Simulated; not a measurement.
# Mg₈NO₇: geometry relaxation (part 1 of 2)

- system: Mg₈NO₇ (defect cell, 16 atoms in the cell)
- method: DFT PBE, scalar-relativistic, plane waves, PAW, spin-polarised

The structure derives from a Materials Project entry. It belongs to a series of runs on one base structure; here: N on a O site (b), charge +0, atoms relaxed at the host's cell. Figures and captions count atoms from 1; the log counts them from 0 in places.

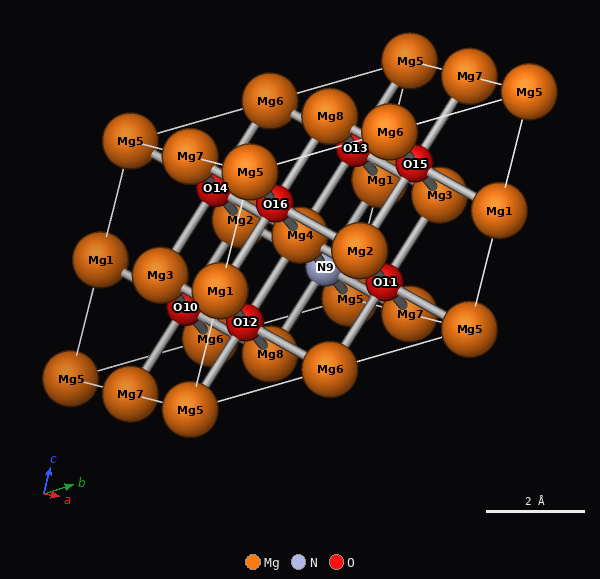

The structure as given in the input (ball-and-stick view of the cell of the calculation, seen slightly off an axis; atoms are numbered from 1 in the order of the input).

Input file:
```yaml
crystal:
  lattice:
    - [0.0, 4.2535896556, -4.2535896556]
    - [4.2535896556, 4.2535896556, 0.0]
    - [4.2535896556, 0.0, -4.2535896556]
  atoms:
    - { symbol: Mg, position: [0.0, 0.0, 0.5], spin: 0.143 }
    - { symbol: Mg, position: [0.0, 0.5, 0.5], spin: 0.143 }
    - { symbol: Mg, position: [0.5, 0.0, 0.5] }
    - { symbol: Mg, position: [0.5, 0.5, 0.5], spin: 0.143 }
    - { symbol: Mg, position: [0.0, 0.0, 1.0], spin: 0.143 }
    - { symbol: Mg, position: [0.0, 0.5, 1.0] }
    - { symbol: Mg, position: [0.5, 0.0, 1.0], spin: 0.143 }
    - { symbol: Mg, position: [0.5, 0.5, 1.0], spin: 0.143 }
    - { symbol: "N", position: [0.25, 0.75, 0.25], spin: 0.143 }
    - { symbol: O, position: [0.25, 0.25, 0.25] }
    - { symbol: O, position: [0.75, 0.75, 0.25] }
    - { symbol: O, position: [0.75, 0.25, 0.25] }
    - { symbol: O, position: [0.25, 0.75, 0.75] }
    - { symbol: O, position: [0.25, 0.25, 0.75] }
    - { symbol: O, position: [0.75, 0.75, 0.75] }
    - { symbol: O, position: [0.75, 0.25, 0.75] }
  host:
    lattice:
      - [0.0, 2.1267948278, 2.1267948278]
      - [2.1267948278, 0.0, 2.1267948278]
      - [2.1267948278, 2.1267948278, 0.0]
    atoms:
      - { symbol: Mg, position: [0.0, 0.0, 0.0] }
      - { symbol: O, position: [0.5, 0.5, 0.5] }
basis:
  ecutwfc: 420
  xc_grid: 2
kpoints:
  mp_grid: { grid: [2, 2, 2], shift: [0.0, 0.0, 0.0] }
hamiltonian:
  xc: pbe
scf:
  occupations: { method: gaussian, width: 0.01 }
output:
  forces: true
  stress: false
  eigenvalues: true
  populations: true
  charged_corrections:
    defect_position: [0.25, 0.75, 0.25]
    epsilon: [[11.1915, 0.0, 0.0], [0.0, 11.1915, 0.0], [0.0, 0.0, 11.1915]]
  write_density: true
  write_potential: true
  elf: true
  volumetric_format: npy
magnetization:
  spin_polarized: true
relax:
  adjacent_minimum: "off"
  f_tol: 0.025
  max_steps: 45
```

Machine: 4 threads of Intel Xeon @ 2.50GHz (Skylake/Cascade Lake), 189 GiB of memory available, shared host.

Run as:
```bash
dft run input.yaml --threads 4 --pin off --max-ram 10240MiB --backend cpu --events-out ev --progress --plain --runs-dir out
```

Output:
```
Engine: dft, x86_64-unknown-linux-gnu
Pseudopotentials: kind: paw
Pseudopotential: Mg, paw, valence charge 10, recommended cutoff 420 eV (normal), Mg.paw
Pseudopotential: N, paw, valence charge 5, recommended cutoff 420 eV (normal), N.paw
Pseudopotential: O, paw, valence charge 6, recommended cutoff 420 eV (normal), O.paw
Functional definition: PBE
  parameter kappa = 0.804
  parameter beta = 0.06672455060314922
  exchange = pbe_x(kappa = kappa, mu = beta*pi^2/3)
  correlation = pbe_c(beta = beta)
Crystal: 16 atoms, lattice volume = 153.921 Å³
Basis set: ecut = 420 eV, 2975 PW (Γ), exchange–correlation on 90×90×90 points (8 copies of the dense FFT grid, shifted against one another)
Bands: 81, of which v1, the nominal top of the filled ones, is band 64 counted from 1 (63 counted from 0)
Symmetry: 48 space group operations
Space group: Fm-3m (ITA 225), of the structure as read, at distance tolerance 5.4e-5 Å
Magnetic group: BNS 225.116 (UNI 1618), of the structure as read, at distance tolerance 5.4e-5 Å
k-points: 3 of 8
Non-local potential: Mg, projectors of the file, l = 0: 3, l = 1: 2, l = 2: 1
Non-local potential: N, projectors of the file, l = 0: 2, l = 1: 2, l = 2: 1
Non-local potential: O, projectors of the file, l = 0: 2, l = 1: 2, l = 2: 1
PAW form: soft (Blöchl's): semilocal exchange-correlation on the pseudo side does not see the compensation charge
PAW one-centre angular grid: Mg, 110 points (default); XC on 64 Gauss nodes
PAW one-centre angular grid: N, 110 points (default); XC on 64 Gauss nodes
PAW one-centre angular grid: O, 110 points (default); XC on 64 Gauss nodes
Initial density: superposition of atomic densities (chi_scale 0.1, normalization cell, long waves kept (reshape's long-wave potential 0.04 eV rms))
Starting moments: Σ|m| = 1.001 μB on 7 of 16 sites
Initial wavefunctions: pseudopotential atomic-orbital guess
Functional: x = pbe(κ = 0.804, μ = 0.2195149727645171), c = pbe(β = 0.06672455060314922)
SCF iter   1: F=—  HF=-19768.155202 eV  |F-HF|=—  |Δ(HF+E_count)|=         —  Δρ=5.64e-2 (↑3.90e-2 ↓5.64e-2)  dr2=1.48e1  dr2_m=2.75e-1  M=0.181 μB ∫|m|=0.200 μB  β_m=0.30  ethr=3.10e-3  ⟨swp⟩=6.0  Hψ=2046  notcnv=0
preconditioner: auto → Resta (q_TF=auto, 2.642 Å⁻¹)  ε∞=3.4  [insulator: Δε(μ)=0.248 eV  Ē_g=15.336 eV  σ=0.010 eV  W_gap=0.78  n_scr=58 (ndim 8)  ℏωp=23.8 eV  f_vac=0.000  D(μ)=52.17/eV (n_scr^D=1242)  ε∞_Penn≈3.4]
spin=Collinear: Resta preconditioning applied to the charge; magnetization (m = ρ↑ − ρ↓) channel mixes plain (no charge-response kernel on spin).
SCF iter   2: F=—  HF=-19766.121958 eV  |F-HF|=—  |Δ(HF+E_count)|=    2.03e0  Δρ=3.19e-2 (↑1.97e-2 ↓3.19e-2)  dr2=2.29e0  dr2_m=1.33e-1  M=0.250 μB ∫|m|=0.258 μB  β_m=0.30  ethr=3.10e-3  ⟨swp⟩=2.5  Hψ=747  notcnv=0  defer=72
SCF iter   3: F=—  HF=-19766.035790 eV  |F-HF|=—  |Δ(HF+E_count)|=   8.62e-2  Δρ=2.17e-2 (↑1.36e-2 ↓2.17e-2)  dr2=1.10e0  dr2_m=6.65e-2  M=0.250 μB ∫|m|=0.258 μB  β_m=0.30  ethr=1.80e-3  ⟨swp⟩=2.0  Hψ=495  notcnv=0  defer=72
SCF iter   4: F=—  HF=-19766.171636 eV  |F-HF|=—  |Δ(HF+E_count)|=   1.36e-1  Δρ=7.15e-3 (↑7.15e-3 ↓5.63e-3)  dr2=5.49e-2  dr2_m=3.37e-2  M=0.250 μB ∫|m|=0.258 μB  β_m=0.30  ethr=8.63e-4  ⟨swp⟩=2.0  Hψ=780  notcnv=0  defer=72
SCF iter   5: F=—  HF=-19766.179537 eV  |F-HF|=—  |Δ(HF+E_count)|=   7.90e-3  Δρ=4.54e-3 (↑4.54e-3 ↓3.10e-3)  dr2=8.51e-3  dr2_m=1.69e-2  M=0.250 μB ∫|m|=0.259 μB  β_m=0.30  ethr=4.32e-5  ⟨swp⟩=2.2  Hψ=874  notcnv=0  defer=72
SCF iter   6: F=—  HF=-19766.182973 eV  |F-HF|=—  |Δ(HF+E_count)|=   3.44e-3  Δρ=3.09e-3 (↑3.09e-3 ↓2.17e-3)  dr2=2.89e-3  dr2_m=8.53e-3  M=0.250 μB ∫|m|=0.260 μB  β_m=0.30  ethr=6.70e-6  ⟨swp⟩=3.0  Hψ=921  notcnv=0  defer=72
SCF iter   7: F=—  HF=-19766.186255 eV  |F-HF|=—  |Δ(HF+E_count)|=   3.28e-3  Δρ=1.77e-3 (↑1.77e-3 ↓1.77e-3)  dr2=1.27e-4  dr2_m=4.31e-3  M=0.250 μB ∫|m|=0.261 μB  β_m=0.30  ethr=2.27e-6  ⟨swp⟩=2.0  Hψ=828  notcnv=0  defer=72
Mixer restart at iter 7: flushing history
spin-set hold released at iteration 7 (site moments contracting): the magnetisation degrees of freedom join the quasi-Newton model from the next iteration; the mixer history was flushed
SCF iter   8: F=—  HF=-19766.186692 eV  |F-HF|=—  |Δ(HF+E_count)|=   4.36e-4  Δρ=1.29e-3 (↑1.29e-3 ↓1.23e-3)  dr2=7.73e-5  dr2_m=2.19e-3  M=0.250 μB ∫|m|=0.262 μB  β_m=0.65  ethr=1.00e-7  ⟨swp⟩=2.0  Hψ=764  notcnv=0  defer=72
SCF iter   9: F=—  HF=-19766.187316 eV  |F-HF|=—  |Δ(HF+E_count)|=   6.24e-4  Δρ=1.34e-4 (↑1.34e-4 ↓1.33e-4)  dr2=3.04e-6  dr2_m=2.41e-5  M=0.256 μB ∫|m|=0.271 μB  β_m=0.75  ethr=6.09e-8  ⟨swp⟩=2.0  Hψ=806  notcnv=0  defer=72
SCF iter  10: F=—  HF=-19766.187348 eV  |F-HF|=—  |Δ(HF+E_count)|=   3.18e-5  Δρ=2.64e-4 (↑2.64e-4 ↓2.61e-4)  dr2=7.03e-7  dr2_m=9.69e-5  M=0.272 μB ∫|m|=0.288 μB  β_m=0.75  ethr=2.39e-9  ⟨swp⟩=16.3  Hψ=3858  notcnv=0
SCF iter  11: F=—  HF=-19766.187324 eV  |F-HF|=—  |Δ(HF+E_count)|=   2.36e-5  Δρ=1.36e-4 (↑1.36e-4 ↓1.30e-4)  dr2=2.30e-6  dr2_m=2.43e-5  M=0.257 μB ∫|m|=0.273 μB  β_m=0.87  ethr=5.54e-10  ⟨swp⟩=10.2  Hψ=2924  notcnv=0
SCF iter  12: F=-19766.190666 eV  HF=-19766.187679 eV  |F-HF|=2.99e-3  |Δ(HF+E_count)|=   3.55e-4  Δρ=1.97e-3 (↑1.95e-3 ↓1.97e-3)  dr2=2.92e-5  dr2_m=5.43e-3  M=0.417 μB ∫|m|=0.429 μB  β_m=0.51  ethr=5.54e-10  ⟨swp⟩=11.2  Hψ=3547  notcnv=0  recentre
SCF iter  13: F=-19766.188049 eV  HF=-19766.187446 eV  |F-HF|=6.03e-4  |Δ(HF+E_count)|=   2.33e-4  Δρ=8.89e-4 (↑8.84e-4 ↓8.89e-4)  dr2=4.45e-6  dr2_m=1.11e-3  M=0.328 μB ∫|m|=0.342 μB  β_m=0.44  ethr=5.54e-10  ⟨swp⟩=7.3  Hψ=2798  notcnv=0
SCF iter  14: F=-19766.196946 eV  HF=-19766.188102 eV  |F-HF|=8.84e-3  |Δ(HF+E_count)|=   6.57e-4  Δρ=3.37e-3 (↑3.35e-3 ↓3.37e-3)  dr2=8.05e-5  dr2_m=1.59e-2  M=0.531 μB ∫|m|=0.541 μB  β_m=0.07  ethr=5.54e-10  ⟨swp⟩=11.0  Hψ=3445  notcnv=0
SCF iter  15: F=-19766.253839 eV  HF=-19766.193117 eV  |F-HF|=6.07e-2  |Δ(HF+E_count)|=   5.01e-3  Δρ=8.84e-3 (↑8.77e-3 ↓8.84e-3)  dr2=6.09e-4  dr2_m=1.09e-1  M=0.979 μB ∫|m|=0.985 μB  β_m=0.05  ethr=5.54e-10  ⟨swp⟩=3.7  Hψ=862  notcnv=0
SCF iter  16: F=-19766.259449 eV  HF=-19766.206036 eV  |F-HF|=5.34e-2  |Δ(HF+E_count)|=   1.29e-2  Δρ=8.34e-3 (↑8.24e-3 ↓8.34e-3)  dr2=7.80e-4  dr2_m=9.68e-2  M=1.000 μB ∫|m|=1.009 μB  β_m=0.19  ethr=5.54e-10  ⟨swp⟩=4.0  Hψ=1074  notcnv=0
SCF iter  17: F=-19766.259440 eV  HF=-19766.204726 eV  |F-HF|=5.47e-2  |Δ(HF+E_count)|=   1.31e-3  Δρ=8.40e-3 (↑8.32e-3 ↓8.40e-3)  dr2=7.48e-4  dr2_m=9.86e-2  M=1.000 μB ∫|m|=1.009 μB  β_m=0.11  ethr=5.54e-10  ⟨swp⟩=2.2  Hψ=710  notcnv=0
SCF iter  18: F=-19766.259462 eV  HF=-19766.204420 eV  |F-HF|=5.50e-2  |Δ(HF+E_count)|=   3.06e-4  Δρ=8.41e-3 (↑8.34e-3 ↓8.41e-3)  dr2=6.24e-4  dr2_m=9.89e-2  M=1.000 μB ∫|m|=1.009 μB  β_m=0.01  ethr=5.54e-10  ⟨swp⟩=2.5  Hψ=768  notcnv=0
SCF iter  19: F=-19766.258881 eV  HF=-19766.200550 eV  |F-HF|=5.83e-2  |Δ(HF+E_count)|=   3.87e-3  Δρ=8.65e-3 (↑8.59e-3 ↓8.65e-3)  dr2=6.03e-4  dr2_m=1.05e-1  M=1.000 μB ∫|m|=1.008 μB  β_m=0.00  ethr=5.54e-10  ⟨swp⟩=3.0  Hψ=834  notcnv=0  recentre
SCF iter  20: F=-19766.259811 eV  HF=-19766.208346 eV  |F-HF|=5.15e-2  |Δ(HF+E_count)|=   7.80e-3  Δρ=8.15e-3 (↑8.09e-3 ↓8.15e-3)  dr2=4.21e-4  dr2_m=9.30e-2  M=1.000 μB ∫|m|=1.010 μB  β_m=0.01  ethr=5.54e-10  ⟨swp⟩=3.3  Hψ=966  notcnv=0
SCF iter  21: F=-19766.260186 eV  HF=-19766.212905 eV  |F-HF|=4.73e-2  |Δ(HF+E_count)|=   4.56e-3  Δρ=7.85e-3 (↑7.78e-3 ↓7.85e-3)  dr2=3.13e-4  dr2_m=8.61e-2  M=1.000 μB ∫|m|=1.010 μB  β_m=0.06  ethr=5.54e-10  ⟨swp⟩=3.0  Hψ=958  notcnv=0
SCF iter  22: F=-19766.261601 eV  HF=-19766.228439 eV  |F-HF|=3.32e-2  |Δ(HF+E_count)|=   1.55e-2  Δρ=6.72e-3 (↑6.61e-3 ↓6.72e-3)  dr2=3.25e-4  dr2_m=6.26e-2  M=1.000 μB ∫|m|=1.013 μB  β_m=0.32  ethr=5.54e-10  ⟨swp⟩=4.2  Hψ=1186  notcnv=0
SCF iter  23: F=-19766.264963 eV  HF=-19766.254590 eV  |F-HF|=1.04e-2  |Δ(HF+E_count)|=   2.62e-2  Δρ=3.90e-3 (↑3.90e-3 ↓3.79e-3)  dr2=3.70e-4  dr2_m=2.08e-2  M=1.000 μB ∫|m|=1.026 μB  β_m=0.86  ethr=5.54e-10  ⟨swp⟩=4.8  Hψ=1323  notcnv=0
SCF iter  24: F=-19766.267628 eV  HF=-19766.267939 eV  |F-HF|=3.11e-4  |Δ(HF+E_count)|=   1.33e-2  Δρ=7.23e-4 (↑6.29e-4 ↓7.23e-4)  dr2=8.88e-4  dr2_m=4.40e-4  M=1.000 μB ∫|m|=1.057 μB  β_m=0.93  ethr=5.54e-10  ⟨swp⟩=5.3  Hψ=1549  notcnv=0  defer=42
SCF iter  25: F=-19766.267490 eV  HF=-19766.268674 eV  |F-HF|=1.18e-3  |Δ(HF+E_count)|=   7.35e-4  Δρ=5.38e-4 (↑5.11e-4 ↓5.38e-4)  dr2=1.36e-3  dr2_m=2.49e-5  M=1.000 μB ∫|m|=1.064 μB  β_m=0.93  ethr=5.54e-10  ⟨swp⟩=4.5  Hψ=1244  notcnv=0  defer=53  recentre
SCF iter  26: F=-19766.268383 eV  HF=-19766.268400 eV  |F-HF|=1.74e-5  |Δ(HF+E_count)|=   2.74e-4  Δρ=6.98e-5 (↑6.98e-5 ↓6.97e-5)  dr2=2.04e-5  dr2_m=4.99e-7  M=1.000 μB ∫|m|=1.066 μB  β_m=0.84  ethr=5.54e-10  ⟨swp⟩=4.0  Hψ=1103  notcnv=0  defer=53
SCF iter  27: F=-19766.268394 eV  HF=-19766.268396 eV  |F-HF|=2.64e-6  |Δ(HF+E_count)|=   3.91e-6  Δρ=3.24e-5 (↑2.84e-5 ↓3.24e-5)  dr2=3.67e-6  dr2_m=2.78e-7  M=1.000 μB ∫|m|=1.066 μB  β_m=0.78  ethr=5.54e-10  ⟨swp⟩=13.2  Hψ=3630  notcnv=0
SCF iter  28: F=-19766.268396 eV  HF=-19766.268396 eV  |F-HF|=2.19e-7  |Δ(HF+E_count)|=   3.47e-7  Δρ=1.04e-5 (↑7.36e-6 ↓1.04e-5)  dr2=2.99e-7  dr2_m=2.22e-8  M=1.000 μB ∫|m|=1.066 μB  ethr=5.54e-10  ⟨swp⟩=9.2  Hψ=2867  notcnv=0
at 7 of the mixer's solves, the last at iteration 17, it left a direction of its history that read negative out of its fit and stepped the other way along it
SCF 1 converged in 28 iterations: F = -19766.268396 eV  dr2 = 2.99e-7
  greatest PAW one-centre occupation: 1.000 electrons in one spin orbital (limit 2), on the Mg atom at site 4 (counted from 0), in its partial waves of l = 0
relax step   1: F+E_penalty+E_count = -19766.26839570 eV  Δ(F+E_penalty+E_count) = +0.000e0 eV  max|allowed force component| = 2.626e-1 eV/Å  Δτ_max = 0.0000 Å  (28 SCF iters, dr2 threshold 1.56e-5 eV, accepted)
Initial density: handed on by an earlier stage of this run
Starting moments: Σ|m| = 1.001 μB on 7 of 16 sites; this step starts from the density that it was given
Initial wavefunctions: those handed on with the density
iter 1 solved again at ethr=1.63e-6 eV; its pass at ethr=3.10e-3 eV (dr2=2.07e-3 eV) is discarded
SCF iter   1: F=—  HF=-19766.276471 eV  |F-HF|=—  |Δ(HF+E_count)|=         —  Δρ=1.00e-3 (↑4.65e-4 ↓1.00e-3)  dr2=2.11e-3  dr2_m=1.91e-4  M=1.000 μB ∫|m|=1.067 μB  β_m=0.30  ethr=1.63e-6  ⟨swp⟩=2.0  Hψ=1351  notcnv=0  defer=69
preconditioner: auto → Resta (q_TF=auto, 2.642 Å⁻¹)  ε∞=3.4  [insulator: Δε(μ)=0.225 eV  Ē_g=15.437 eV  σ=0.010 eV  W_gap=0.62  n_scr=58 (ndim 8)  ℏωp=23.8 eV  f_vac=0.000  D(μ)=53.63/eV (n_scr^D=1290)  ε∞_Penn≈3.4]
spin=Collinear: Resta preconditioning applied to the charge; magnetization (m = ρ↑ − ρ↓) channel mixes plain (no charge-response kernel on spin).
SCF iter   2: F=—  HF=-19766.276287 eV  |F-HF|=—  |Δ(HF+E_count)|=   1.84e-4  Δρ=6.29e-4 (↑2.97e-4 ↓6.29e-4)  dr2=5.85e-4  dr2_m=8.63e-5  M=1.000 μB ∫|m|=1.067 μB  β_m=0.46  ethr=1.63e-6  ⟨swp⟩=2.0  Hψ=565  notcnv=0  defer=69
SCF iter   3: F=—  HF=-19766.276320 eV  |F-HF|=—  |Δ(HF+E_count)|=   3.38e-5  Δρ=2.14e-4 (↑1.16e-4 ↓2.14e-4)  dr2=6.94e-5  dr2_m=9.75e-6  M=1.000 μB ∫|m|=1.067 μB  β_m=0.58  ethr=4.60e-7  ⟨swp⟩=1.8  Hψ=565  notcnv=0  defer=69
SCF iter   4: F=-19766.276340 eV  HF=-19766.276340 eV  |F-HF|=7.89e-7  |Δ(HF+E_count)|=   1.91e-5  Δρ=2.39e-5 (↑2.31e-5 ↓2.39e-5)  dr2=1.77e-6  dr2_m=2.84e-8  M=1.000 μB ∫|m|=1.066 μB  ethr=3.39e-9  ⟨swp⟩=11.3  Hψ=3616  notcnv=0
SCF 2 converged in 4 iterations: F = -19766.276340 eV  dr2 = 1.77e-6
  greatest PAW one-centre occupation: 1.000 electrons in one spin orbital (limit 2), on the Mg atom at site 1 (counted from 0), in its partial waves of l = 0
relax step   2: F+E_penalty+E_count = -19766.27634043 eV  Δ(F+E_penalty+E_count) = -7.945e-3 eV  max|allowed force component| = 7.001e-2 eV/Å  Δτ_max = 0.0079 Å  (4 SCF iters, dr2 threshold 4.31e-6 eV, accepted)
SCF iter   1: F=—  HF=-19766.276877 eV  |F-HF|=—  |Δ(HF+E_count)|=         —  Δρ=3.57e-4 (↑1.76e-4 ↓3.57e-4)  dr2=2.72e-4  dr2_m=2.42e-5  M=1.000 μB ∫|m|=1.067 μB  β_m=0.30  ethr=2.19e-6  ⟨swp⟩=3.0  Hψ=849  notcnv=0  defer=69
spin=Collinear: Resta preconditioning applied to the charge; magnetization (m = ρ↑ − ρ↓) channel mixes plain (no charge-response kernel on spin).
SCF iter   2: F=—  HF=-19766.276857 eV  |F-HF|=—  |Δ(HF+E_count)|=   2.02e-5  Δρ=2.28e-4 (↑1.16e-4 ↓2.28e-4)  dr2=8.24e-5  dr2_m=1.09e-5  M=1.000 μB ∫|m|=1.066 μB  β_m=0.48  ethr=2.14e-7  ⟨swp⟩=1.8  Hψ=574  notcnv=0  defer=69
SCF iter   3: F=—  HF=-19766.276952 eV  |F-HF|=—  |Δ(HF+E_count)|=   9.46e-5  Δρ=7.38e-5 (↑4.33e-5 ↓7.38e-5)  dr2=9.42e-6  dr2_m=1.09e-6  M=1.000 μB ∫|m|=1.066 μB  β_m=0.59  ethr=6.49e-8  ⟨swp⟩=2.5  Hψ=743  notcnv=0  defer=69
SCF iter   4: F=—  HF=-19766.276955 eV  |F-HF|=—  |Δ(HF+E_count)|=   3.43e-6  Δρ=1.02e-5 (↑9.90e-6 ↓1.02e-5)  dr2=3.77e-7  dr2_m=4.93e-9  M=1.000 μB ∫|m|=1.066 μB  β_m=0.61  ethr=7.42e-9  ⟨swp⟩=2.0  Hψ=707  notcnv=0  defer=69
iter 5 did not close the SCF: its close was put off for a magnetic moment that had not settled (scf_convergence_deferred on its scf_iter line)
SCF iter   5: F=-19766.276955 eV  HF=-19766.276955 eV  |F-HF|=2.74e-8  |Δ(HF+E_count)|=   1.41e-7  Δρ=5.22e-6 (↑3.87e-6 ↓5.22e-6)  dr2=7.61e-8  dr2_m=2.86e-9  M=1.000 μB ∫|m|=1.066 μB  β_m=0.76  ethr=7.87e-11  ⟨swp⟩=11.7  Hψ=2882  notcnv=0
SCF iter   6: F=-19766.276955 eV  HF=-19766.276955 eV  |F-HF|=6.08e-9  |Δ(HF+E_count)|=   4.65e-8  Δρ=1.71e-6 (↑1.71e-6 ↓1.64e-6)  dr2=1.51e-8  dr2_m=4.93e-11  M=1.000 μB ∫|m|=1.066 μB  ethr=5.99e-11  ⟨swp⟩=5.2  Hψ=2459  notcnv=0
SCF 3 converged in 6 iterations: F = -19766.276955 eV  dr2 = 1.51e-8
  greatest PAW one-centre occupation: 1.000 electrons in one spin orbital (limit 2), on the Mg atom at site 7 (counted from 0), in its partial waves of l = 0
relax step   3: F+E_penalty+E_count = -19766.27695544 eV  Δ(F+E_penalty+E_count) = -6.150e-4 eV  max|allowed force component| = 4.106e-4 eV/Å  Δτ_max = 0.0029 Å  (6 SCF iters, accepted)
```

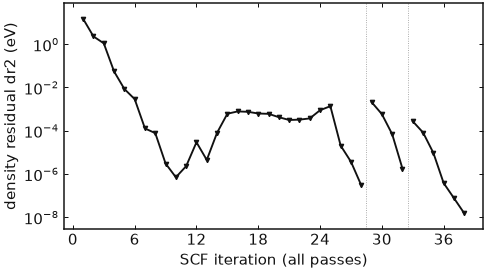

Convergence of the self-consistent field: density residual dr2 against the SCF iteration. The dotted lines part the SCF passes of the relaxation: geometry steps, rejected trials and re-solves on a re-selected basis. The passes take 28, 4 and 6 iterations.

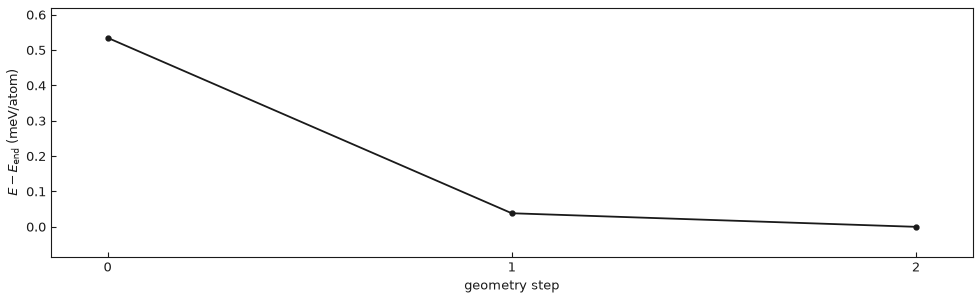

Progress of the relaxation, step by step (the first geometry is step 0 here and step 1 in the log). The largest moves, 0.011 Å, are those of Mg1, Mg2, Mg4, Mg5, Mg7 and Mg8. O and N stay in place. The lattice vectors keep their values. Distances before and after: Mg1–N9 2.127 → 2.138 Å, Mg1–O16 2.127 → 2.116 Å. The energy falls by 0.5 meV per atom in 2 geometry steps. The largest force component goes from 0.26 to 0.00041 eV/Å. (Atoms are counted from 1 in the order of the input.)

```
SCF converged after 6 iterations
Magnetization: 1.0000 μB (64.0000 up, 63.0000 down)
Absolute magnetization: 1.0654 μB (∫|ρ↑−ρ↓|, with the PAW one-centre terms)
Spin contamination: 0.0032 ħ² per cell (⟨S²⟩ above its minimum at these occupations)
Per-site moments (μB) at R_I (Å): [(0.0017676497038111843, 0.8728344880685193), (0.001767649703811293, 0.8728344880685195), (-0.0004694753576681688, 0.8773028664675), (0.001767649703811305, 0.8728344880685195), (0.0017676497038112012, 0.872834488068519), (-0.0004694753576682666, 0.8773028664674998), (0.0017676497038114209, 0.8728344880685193), (0.001767649703811281, 0.8728344880685195), (0.584146196025236, 0.8817712448664805), (0.04586598579859087, 0.8773028664675), (0.045865985798591066, 0.8773028664675), (0.045865985798590886, 0.8773028664675), (0.04586598579859101, 0.8773028664675), (0.04586598579859085, 0.8773028664675), (0.04586598579859089, 0.8773028664674998), (-0.0003427747041128147, 0.872834488068519)]
Free energy (F): -19766.276955 eV
Harris-Foulkes:  -19766.276955 eV  (|F-HF|=6.08e-9)
Internal energy: -19766.274274 eV  (E = F + TS)
```

Cost: the PBE relaxation behind this (16 atoms in its input) took 26 s on 4 threads of Intel Xeon at 2.5 GHz (Skylake/Cascade Lake). The machine was shared with other jobs. The program was a development build.
